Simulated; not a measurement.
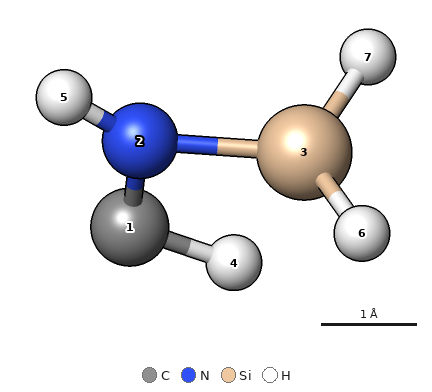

*The structure as given in the input (ball-and-stick view, seen at a tilt; atoms are numbered from 1 in the order of the input).*

Bond lengths as drawn: C–H 1.21 Å, C–N 1.29 Å, H–N 1.02 Å, H–Si 1.47 Å and N–Si 1.73 Å.

# CH4NSi (charge +1): single-point calculation

CH4NSi, charge +1, computed with RKS PBE-D4/def2-TZVPP.

The geometry comes from this level: PBE0-D4/def2-TZVP.

### Input file
```yaml
crystal:
  periodic: [false, false, false]
  atoms:
    - {symbol: C, position_ang: [-0.403448, -1.634748, 0.624562]}
    - {symbol: N, position_ang: [-0.993101, -0.492615, 0.747977]}
    - {symbol: Si, position_ang: [0.392142, 0.310159, 0.082773]}
    - {symbol: H, position_ang: [0.694268, -1.479090, 0.149202]}
    - {symbol: H, position_ang: [-1.930052, -0.387748, 1.128075]}
    - {symbol: H, position_ang: [1.317661, 0.882067, 1.065333]}
    - {symbol: H, position_ang: [0.309543, 0.622612, -1.347151]}
basis:
  gaussian: {orbitals: def2-TZVPP}
total_charge: 1
hamiltonian: {xc: pbe, dispersion: d4}
```

Launched with:
```bash
dft run in.yaml --threads 2 --pin off --events-out ev --progress --plain --max-ram 4352MiB
```

### The program's output
```
Functional definition: PBE
  name "PBE"
  cite "Perdew, Burke & Ernzerhof, Phys. Rev. Lett. 77, 3865 (1996) doi:10.1103/PhysRevLett.77.3865"
  parent pbe
  parameter kappa = 0.804
  parameter beta = 0.06672455060314922
  exchange = pbe_x(kappa = kappa, mu = beta*pi^2/3)
  correlation = pbe_c(beta = beta)
859 factors; their error is unknown
mean field evaluation 1: about -10436.8612 eV, gradient 8.9e1 eV
mean field evaluation 2: about -10368.3971 eV, gradient 1.7e2 eV
mean field evaluation 4: about -10448.4819 eV, gradient 3.9e1 eV
mean field evaluation 8: about -10453.2157 eV, gradient 7.8e-2 eV
mean field evaluation 16: about -10453.1930 eV, gradient 5.5e-5 eV
mean field -10453.19302555 eV, -384.1477582604 hartree, gradient 5.5e-5 eV, S^2 0.000000; 0 other end points of the search recorded, 0 dependent functions left out
reference -10453.19306292 eV, -384.1477596335 hartree; 15, 15 occupied and 145, 145 virtual orbitals, 859 factors
Total energy: -10453.28216565 eV, -384.1510340984 hartree
```

### Key numbers

| quantity | value |
| --- | --- |
| outcome | converged |
| total energy | −10453.2822 eV |
| mean-field energy | −10453.1931 eV |
| dispersion energy | −0.0891 eV |
| SCF solution under orbital rotations | stable |
| hardware | 2 threads of AMD EPYC, 31 GiB of memory available, shared host |
| wall time | 0.55 s (CPU time 0.95 s) |
| peak memory | 0.17 GiB |
